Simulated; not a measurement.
**Run report: C3H9Al, molecular dynamics (part 1 of 3)**

System: C3H9Al, SMILES C[CH2][AlH][CH3].
Method: RKS r2SCAN-d3bj/def2-SVP.

The geometry comes from this level: PBE0-D4/def2-TZVP. Figures and captions count atoms from 1; the log counts them from 0 in places.

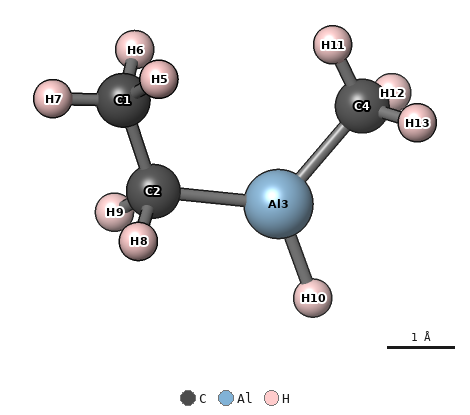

**Figure 1.** The input geometry (ball-and-stick view, seen at a tilt; atoms are numbered from 1 in the order of the input). Sticks mark near contacts. Bond lengths as drawn: Al–C 1.95 to 1.96 Å, Al–H 1.60 Å, C–C 1.53 Å and C–H 1.09 to 1.10 Å.

### Results in brief

| quantity | value |
| --- | --- |
| outcome | finished |
| mean temperature over the second half | 359 K |
| trajectory | 30 steps, 60 fs |
| ensemble | nvt_langevin |
| temperature in the input | 500 K |
| time step | 2 fs |
| potential energy (last step) | −9846.9759 eV |
| mean-field energy (last step) | −9846.9105 eV |
| dispersion energy (last step) | −0.0654 eV |
| SCF solution under orbital rotations (last step) | stable |
| largest force (length of the vector) (last step) | 2.111 eV/Å |
| dipole moment (last step) | 0.90 D |
| hardware | 4 threads of Intel Xeon @ 2.80GHz, 23 GiB of memory available, shared host |
| wall time | 43 s (CPU time 2.6 min) |
| peak memory | 0.19 GiB |

### Notes

Warnings of the run: the dispersion correction has no parameters fitted for this combination and takes those fitted for r2SCAN with other terms. So short a trajectory is not equilibrated. The logged temperature at the start can lie below the typed one, since it is counted over all degrees of freedom.

### Input file
```yaml
crystal:
  periodic: [false, false, false]
  atoms:
    - {symbol: C, position_ang: [-0.971030, 1.309656, -0.736327]}
    - {symbol: C, position_ang: [-0.190149, 1.221748, 0.573584]}
    - {symbol: Al, position_ang: [0.735392, -0.468448, 0.943294]}
    - {symbol: C, position_ang: [0.677632, -1.988648, -0.284209]}
    - {symbol: H, position_ang: [-0.323401, 1.155665, -1.604096]}
    - {symbol: H, position_ang: [-1.754227, 0.548296, -0.791916]}
    - {symbol: H, position_ang: [-1.457626, 2.281289, -0.866990]}
    - {symbol: H, position_ang: [0.559145, 2.024078, 0.625293]}
    - {symbol: H, position_ang: [-0.852571, 1.425544, 1.426564]}
    - {symbol: H, position_ang: [1.564875, -0.601527, 2.300264]}
    - {symbol: H, position_ang: [0.095165, -1.795478, -1.188338]}
    - {symbol: H, position_ang: [0.248640, -2.868083, 0.209123]}
    - {symbol: H, position_ang: [1.688554, -2.278792, -0.591446]}
basis:
  gaussian: {orbitals: def2-SVP}
hamiltonian: {xc: {name: r2SCAN}, dispersion: d3bj}
md: {timestep: 2 fs, n_steps: 30, ensemble: nvt_langevin, temperature: 500, initial_velocities: maxwell_boltzmann, friction: 0.01, seed: 889}
```

Launched with:
```bash
dft run in.yaml --threads 4 --pin off --events-out ev --progress --plain --max-ram 10444MiB
```

### Log
```
Warning: the engine holds no damping parameters fitted to this dispersion correction and functional, so the run takes those fitted to r2scan beside the three-body term, which d3bj leaves out (hamiltonian.dispersion, under Limitations)
Functional definition: r2SCAN
  name "r2SCAN"
  cite "Furness, Kaplan, Ning, Perdew & Sun, J. Phys. Chem. Lett. 11, 8208 (2020) doi:10.1021/acs.jpclett.0c02405"
  cite "Furness, Kaplan, Ning, Perdew & Sun, J. Phys. Chem. Lett. 11, 9248 (2020) doi:10.1021/acs.jpclett.0c03077"
  parent r2scan
  parameter k0 = 0.174
  parameter k1 = 0.065
  parameter a1 = 4.9479
  exchange = r2scan_x(k0 = k0, k1 = k1, a1 = a1)
  correlation = r2scan_c
1189 factors; their error is unknown
mean field evaluation 1: about -9833.6666 eV, gradient 7.3e1 eV
mean field evaluation 2: about -9820.1735 eV, gradient 9.7e1 eV
mean field evaluation 4: about -9847.3967 eV, gradient 3.7e0 eV
mean field evaluation 8: about -9847.4393 eV, gradient 6.2e-2 eV
mean field evaluation 16: about -9847.3872 eV, gradient 4.6e-5 eV
mean field -9847.38722861 eV, -361.8848058525 hartree, gradient 4.5e-5 eV, S^2 0.000000; 0 other end points of the search recorded, 0 dependent functions left out
the calculation of the forces begins
reference -9847.38724072 eV, -361.8848062978 hartree; 20, 20 occupied and 85, 85 virtual orbitals, 1189 factors
md step     0: t =     0.00 fs  T =   461.5 K  F+E_penalty+E_count = -9847.45259218 eV  E_kin = 0.775560 eV  (26 SCF iters)
these checks for a lower state are left out or cut short: starts, cluster_reference, orbital_swaps, neighbouring_geometries, increment
1189 factors; their error is unknown
mean field -9847.00824502 eV, -361.8708784624 hartree, gradient 1.1e-5 eV, S^2 0.000000; 0 other end points of the search recorded, 0 dependent functions left out
the calculation of the forces begins
reference -9847.00825705 eV, -361.8708789047 hartree; 20, 20 occupied and 85, 85 virtual orbitals, 1189 factors
md step     1: t =     2.00 fs  T =   313.5 K  F+E_penalty+E_count = -9847.07373486 eV  E_kin = 0.526738 eV  (29 SCF iters, 3 dispersion substeps)
[... from here on the SCF iterations and repeated set-up lines of each step are left out, up to the last step ...]
md step     2: t =     4.00 fs  T =   295.3 K  F+E_penalty+E_count = -9847.15481530 eV  E_kin = 0.496175 eV  (28 SCF iters, 3 dispersion substeps)
md step     3: t =     6.00 fs  T =   185.9 K  F+E_penalty+E_count = -9846.98540978 eV  E_kin = 0.312454 eV  (29 SCF iters, 3 dispersion substeps)
md step     4: t =     8.00 fs  T =   223.5 K  F+E_penalty+E_count = -9846.94959055 eV  E_kin = 0.375619 eV  (30 SCF iters, 3 dispersion substeps)
md step     5: t =    10.00 fs  T =   343.1 K  F+E_penalty+E_count = -9847.22011646 eV  E_kin = 0.576606 eV  (28 SCF iters, 3 dispersion substeps)
md step     6: t =    12.00 fs  T =   282.3 K  F+E_penalty+E_count = -9847.00672530 eV  E_kin = 0.474350 eV  (29 SCF iters, 3 dispersion substeps)
md step     7: t =    14.00 fs  T =   315.1 K  F+E_penalty+E_count = -9847.10902251 eV  E_kin = 0.529544 eV  (28 SCF iters, 3 dispersion substeps)
md step     8: t =    16.00 fs  T =   215.6 K  F+E_penalty+E_count = -9846.91438225 eV  E_kin = 0.362219 eV  (29 SCF iters, 3 dispersion substeps)
md step     9: t =    18.00 fs  T =   169.9 K  F+E_penalty+E_count = -9846.81460015 eV  E_kin = 0.285424 eV  (29 SCF iters, 3 dispersion substeps)
md step    10: t =    20.00 fs  T =   248.4 K  F+E_penalty+E_count = -9847.03285364 eV  E_kin = 0.417395 eV  (28 SCF iters, 3 dispersion substeps)
md step    11: t =    22.00 fs  T =   247.5 K  F+E_penalty+E_count = -9846.92396087 eV  E_kin = 0.415869 eV  (29 SCF iters, 3 dispersion substeps)
md step    12: t =    24.00 fs  T =   314.2 K  F+E_penalty+E_count = -9847.09817720 eV  E_kin = 0.527955 eV  (28 SCF iters, 3 dispersion substeps)
md step    13: t =    26.00 fs  T =   304.7 K  F+E_penalty+E_count = -9846.98597713 eV  E_kin = 0.512056 eV  (29 SCF iters, 3 dispersion substeps)
md step    14: t =    28.00 fs  T =   289.8 K  F+E_penalty+E_count = -9846.88090082 eV  E_kin = 0.486895 eV  (29 SCF iters, 3 dispersion substeps)
md step    15: t =    30.00 fs  T =   354.0 K  F+E_penalty+E_count = -9846.97700144 eV  E_kin = 0.594799 eV  (29 SCF iters, 3 dispersion substeps)
md step    16: t =    32.00 fs  T =   303.6 K  F+E_penalty+E_count = -9846.83700081 eV  E_kin = 0.510146 eV  (29 SCF iters, 3 dispersion substeps)
md step    17: t =    34.00 fs  T =   340.0 K  F+E_penalty+E_count = -9846.98674568 eV  E_kin = 0.571355 eV  (28 SCF iters, 3 dispersion substeps)
md step    18: t =    36.00 fs  T =   333.3 K  F+E_penalty+E_count = -9846.92608779 eV  E_kin = 0.560091 eV  (29 SCF iters, 3 dispersion substeps)
md step    19: t =    38.00 fs  T =   278.6 K  F+E_penalty+E_count = -9846.79490584 eV  E_kin = 0.468141 eV  (28 SCF iters, 3 dispersion substeps)
md step    20: t =    40.00 fs  T =   375.1 K  F+E_penalty+E_count = -9846.95025035 eV  E_kin = 0.630343 eV  (29 SCF iters, 3 dispersion substeps)
md step    21: t =    42.00 fs  T =   325.9 K  F+E_penalty+E_count = -9846.77407917 eV  E_kin = 0.547648 eV  (28 SCF iters, 3 dispersion substeps)
md step    22: t =    44.00 fs  T =   310.3 K  F+E_penalty+E_count = -9846.83726313 eV  E_kin = 0.521387 eV  (29 SCF iters, 3 dispersion substeps)
md step    23: t =    46.00 fs  T =   319.7 K  F+E_penalty+E_count = -9846.80434619 eV  E_kin = 0.537263 eV  (28 SCF iters, 3 dispersion substeps)
md step    24: t =    48.00 fs  T =   274.5 K  F+E_penalty+E_count = -9846.66048015 eV  E_kin = 0.461308 eV  (29 SCF iters, 3 dispersion substeps)
md step    25: t =    50.00 fs  T =   374.9 K  F+E_penalty+E_count = -9846.85653698 eV  E_kin = 0.629949 eV  (28 SCF iters, 3 dispersion substeps)
md step    26: t =    52.00 fs  T =   377.3 K  F+E_penalty+E_count = -9846.85356883 eV  E_kin = 0.634040 eV  (28 SCF iters, 3 dispersion substeps)
md step    27: t =    54.00 fs  T =   440.5 K  F+E_penalty+E_count = -9846.85526262 eV  E_kin = 0.740208 eV  (29 SCF iters, 3 dispersion substeps)
md step    28: t =    56.00 fs  T =   449.5 K  F+E_penalty+E_count = -9846.95862701 eV  E_kin = 0.755350 eV  (29 SCF iters, 3 dispersion substeps)
md step    29: t =    58.00 fs  T =   415.1 K  F+E_penalty+E_count = -9846.87066783 eV  E_kin = 0.697454 eV  (28 SCF iters, 3 dispersion substeps)
these checks for a lower state are left out or cut short: starts, cluster_reference, orbital_swaps, neighbouring_geometries, increment
1189 factors; their error is unknown
mean field -9846.91049454 eV, -361.8672861986 hartree, gradient 1.4e-5 eV, S^2 0.000000; 0 other end points of the search recorded, 0 dependent functions left out
the calculation of the forces begins
reference -9846.91050663 eV, -361.8672866431 hartree; 20, 20 occupied and 85, 85 virtual orbitals, 1189 factors
1189 factors; their error is unknown
mean field evaluation 256: about -9846.9604 eV, gradient 1.8e-1 eV
mean field -9846.91049454 eV, -361.8672861986 hartree, gradient 2.0e-5 eV, S^2 0.000000; 1 other end points of the search recorded, 0 dependent functions left out
the calculation of the forces begins
reference -9846.91050663 eV, -361.8672866431 hartree; 20, 20 occupied and 85, 85 virtual orbitals, 1189 factors
md step    30: t =    60.00 fs  T =   467.1 K  F+E_penalty+E_count = -9846.97585828 eV  E_kin = 0.784859 eV  (28 SCF iters, 3 dispersion substeps)
```

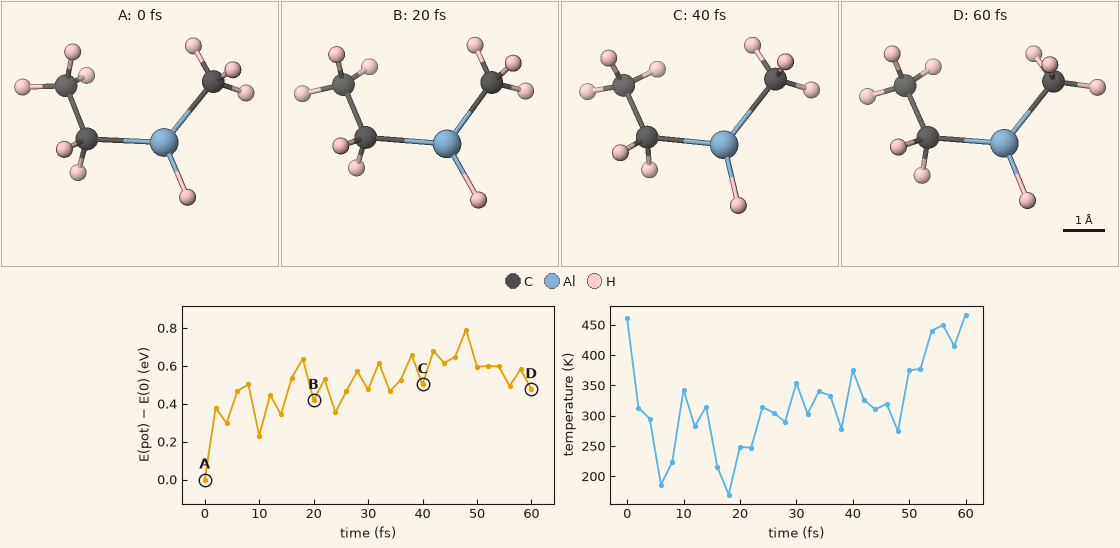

**Figure 2.** Frames of the molecular dynamics (ball-and-stick, seen at a tilt) above the curves, on which the letters mark them. The trajectory kept here has 31 frames over 60 fs. The temperature starts at 462 K, ranges from 170 to 467 K and averages 359 K over the second half. The potential energy ends 0.477 eV above its first value. After an unweighted best fit of the last frame on the first, the root-mean-square displacement is 0.30 Å, and H11 has moved furthest (0.49 Å).

```
Total energy: -9846.97587038 eV, -361.8696887164 hartree
Atom 0 at    -0.720952     1.431981    -0.961379 Å, force    -0.722783    -0.226975     1.294298 eV/Å
Atom 1 at    -0.128196     1.253086     0.448175 Å, force     1.074670     1.816197     0.064680 eV/Å
Atom 2 at     0.511306    -0.475342     1.023694 Å, force    -0.008783    -0.787134     0.159861 eV/Å
Atom 3 at     0.547027    -2.011394    -0.220957 Å, force     0.771527     0.108416     0.141069 eV/Å
Atom 4 at    -0.060702     1.681163    -1.758101 Å, force     1.540586     0.005849    -0.629777 eV/Å
Atom 5 at    -1.258011     0.551142    -1.303716 Å, force    -0.607841    -0.230372    -0.121158 eV/Å
Atom 6 at    -1.350275     2.306396    -0.931731 Å, force    -1.056695     0.412120    -0.160003 eV/Å
Atom 7 at     0.595316     2.147360     0.568976 Å, force    -0.529341    -1.282716     0.201784 eV/Å
Atom 8 at    -0.852072     1.484577     1.291406 Å, force     0.042361    -0.133771    -0.800421 eV/Å
Atom 9 at     0.905701    -0.665732     2.551635 Å, force     0.114993     0.051509     0.100932 eV/Å
Atom 10 at    -0.189147    -1.801481    -1.034404 Å, force     0.659923    -0.204251     0.021857 eV/Å
Atom 11 at     0.398171    -3.079125     0.143916 Å, force     0.407387     1.163830    -0.318197 eV/Å
Atom 12 at     1.651301    -1.831324    -0.577016 Å, force    -1.686004    -0.692703     0.045076 eV/Å
Dipole moment:    -0.023883     0.106765    -0.152664 e Å
```

### Trajectory as extended XYZ (Å, eV, eV/Å), 31 frames, from step=0 to step=30
```
13
Properties=species:S:1:pos:R:3:forces:R:3 step=0 time_fs=0.0 energy=-9847.45259 temperature=461.5
C    -0.9710    1.3097   -0.7363    0.0901   0.0076   0.1645
C    -0.1901    1.2217    0.5736    0.0367  -0.2837  -0.1459
Al    0.7354   -0.4684    0.9433    0.0357  -0.0175   0.0457
C     0.6776   -1.9886   -0.2842   -0.0023   0.2784   0.2012
H    -0.3234    1.1557   -1.6041    0.1730  -0.0387  -0.2625
H    -1.7542    0.5483   -0.7919   -0.2339  -0.2114  -0.0316
H    -1.4576    2.2813   -0.8670   -0.1485   0.2711  -0.0590
H     0.5591    2.0241    0.6253    0.2054   0.2486   0.0459
H    -0.8526    1.4255    1.4266   -0.1739   0.0882   0.2610
H     1.5649   -0.6015    2.3003    0.0181  -0.0037   0.0304
H     0.0952   -1.7955   -1.1883   -0.1658   0.0317  -0.2738
H     0.2486   -2.8681    0.2091   -0.1063  -0.2626   0.1169
H     1.6886   -2.2788   -0.5914    0.2717  -0.1079  -0.0927
13
Properties=species:S:1:pos:R:3:forces:R:3 step=1 time_fs=2.0 energy=-9847.07373 temperature=313.5
C    -0.9661    1.3254   -0.7436    0.3068  -1.8803   0.0736
C    -0.1931    1.2185    0.5547   -1.2125  -0.7559   1.3585
Al    0.7413   -0.4737    0.9507   -0.1061  -0.0212   0.2019
C     0.6784   -1.9905   -0.2875   -3.8864   1.8098   0.5714
H    -0.3208    1.1749   -1.6148    0.1856   0.0387  -0.2117
H    -1.7521    0.5643   -0.8247   -0.0165  -0.4504   0.0433
H    -1.5126    2.2068   -0.8892   -0.7333   2.1386  -0.1341
H     0.5285    1.9925    0.6261    1.3222   1.2961  -0.0482
H    -0.8203    1.4726    1.4829    0.2924  -0.4007  -0.9732
H     1.5379   -0.6705    2.3477   -0.1117   0.1304  -0.2243
H     0.0403   -1.7354   -1.1841    0.6946  -0.4561   0.5817
H     0.2474   -2.8351    0.2536   -0.2755  -0.3789   0.0473
H     1.6314   -2.2453   -0.5155    3.5403  -1.0703  -1.2862
13
Properties=species:S:1:pos:R:3:forces:R:3 step=2 time_fs=4.0 energy=-9847.15481 temperature=295.3
C    -0.9589    1.3362   -0.7498   -1.0829  -0.9847  -0.4780
C    -0.2005    1.2152    0.5400    0.1179   0.3335   2.0128
Al    0.7474   -0.4793    0.9584   -0.2113   0.0513   0.2949
C     0.6672   -1.9851   -0.2885   -0.6449   0.9261   0.1995
H    -0.3219    1.1999   -1.6305    0.2242   0.1164  -0.1384
H    -1.7483    0.5688   -0.8596    0.2414  -0.4239   0.1414
H    -1.5825    2.2097   -0.9122    0.1944   1.0509   0.1647
H     0.5506    2.0088    0.6219    0.5591   0.3368  -0.2574
H    -0.7688    1.5068    1.5018    0.0402  -0.5512  -1.1983
H     1.5088   -0.7340    2.3862   -0.1864   0.2440  -0.4061
H     0.0154   -1.6993   -1.1662    0.8467  -0.6286   0.4786
H     0.2354   -2.8127    0.2925   -0.1576  -0.2499  -0.1913
H     1.7104   -2.2500   -0.4921    0.0593  -0.2208  -0.6224
```
